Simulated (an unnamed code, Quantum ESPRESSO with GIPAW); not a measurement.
# CaCl2: telling polymorphs apart by 43Ca NMR

All values are calculated: GIPAW with PBEsol, plane-wave PAW files from pslibrary 1.0.0 recipes, without spin-orbit coupling (Quantum ESPRESSO with GIPAW, a patched development version); field gradients by the unnamed code, PAW set soft_2. To turn shieldings into shifts, lines fitted to measured solids are used. 43Ca: δ = (1116 − σ) / 1.218, zero at aqueous Ca2+, fitted to 5 measured values, from CaCl2, CaCrO4, Ca(OH)2, CaSO4·2H2O and CaO, with a scatter of 6.0 ppm r.m.s., with σ taken with the shape term of a sphere. Kinds of site that fitted badly were split off after the misses were seen, so the scatter is that of the points kept. Spans are on the shift scale, from tensors without the shape term.

Some cells are computed entries of the Materials Project and may be hypothetical forms.

2 structures of CaCl2 from crystal databases, some of which may be hypothetical or stable only far from ambient conditions:

| form | space group | atoms in the primitive cell | its edges (Å) | geometry | Ca sites |
| --- | --- | --- | --- | --- | --- |
| A | Fm-3m | 3 | 4.74, 4.74, 4.74 | as given | CaCl8 (1 atom) |
| B | Pnma | 12 | 7.62, 5.14, 11.58 | atoms relaxed | CaCl5 (4 atoms) |

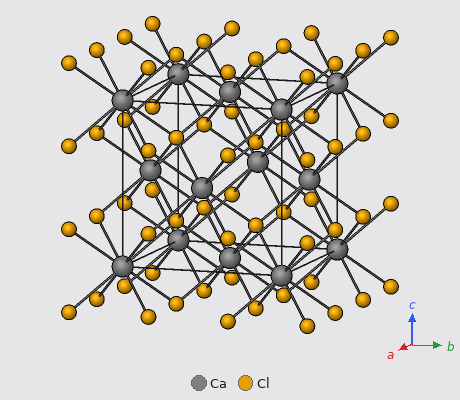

Form A (calcium grey, chlorine orange). Some periodic images of atoms are drawn too.

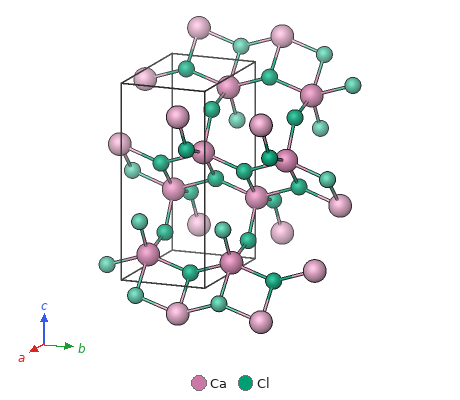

Form B (calcium pink, chlorine teal). 1×2×1 cells are drawn. Some periodic images of atoms are drawn too.

One of them gives these 43Ca lines:

| δ_iso (ppm) | relative area | span (ppm) | \|C_Q\| (MHz) | η_Q |
| --- | --- | --- | --- | --- |
| 97 | 1 | 77 | 1.29 | 0.48 |

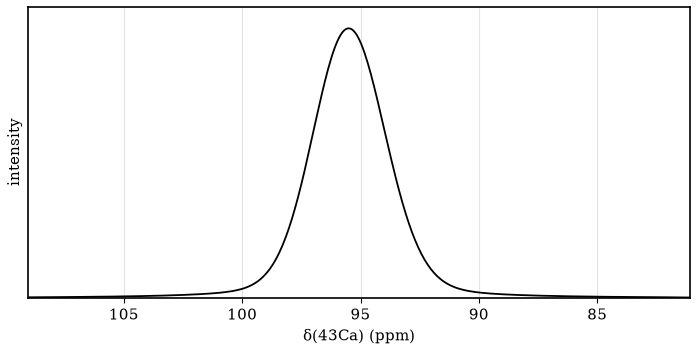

Simulated spectrum: 43Ca fast MAS, 18.8 T (53.9 MHz), central transition to second order, lines broadened by 3 ppm; rigid lattice, with dipolar and J couplings and satellite transitions left out. Most prominent maxima (ppm: height): 95.5: 1.00.

**Question.** Which form is it?

Form B (Pnma). The calculated lines of all forms:

| form | δ_iso (ppm) | relative area | span (ppm) | \|C_Q\| (MHz) | η_Q |
| --- | --- | --- | --- | --- | --- |
| A | 5 | 1 | 0 | 0.00 | 0.00 |
| B | 97 | 1 | 77 | 1.29 | 0.48 |

What tells it apart: from A, the position, 92 ppm apart in the mean, several times the scatter of the reference line.

Wall times in the study that this comes from, which may hold more runs than are used here (PBEsol, CaCl2), on shared hosts:

| program | run | atoms | k-mesh | cutoff | hardware | wall time |
| --- | --- | --- | --- | --- | --- | --- |
| unnamed code | SCF and fields at the nuclei | 12 | 3×4×2 | 420 eV | 4 threads of AMD EPYC 7R43 (Zen 3) | 5.6 s |
| unnamed code | SCF and fields at the nuclei | 3 | 5×5×5 | 420 eV | 4 threads of Arm Neoverse V1 | 0.62 s |

Each time is that of one step. Some steps read the files of earlier runs, which need not all be listed here.

[Hosts, paths, dates, database ids (printed as entryN), source tags and the programs' standing remarks are cut or masked in the printed files.]

[This study's Quantum ESPRESSO runs used a patched development version (8.0dev).]
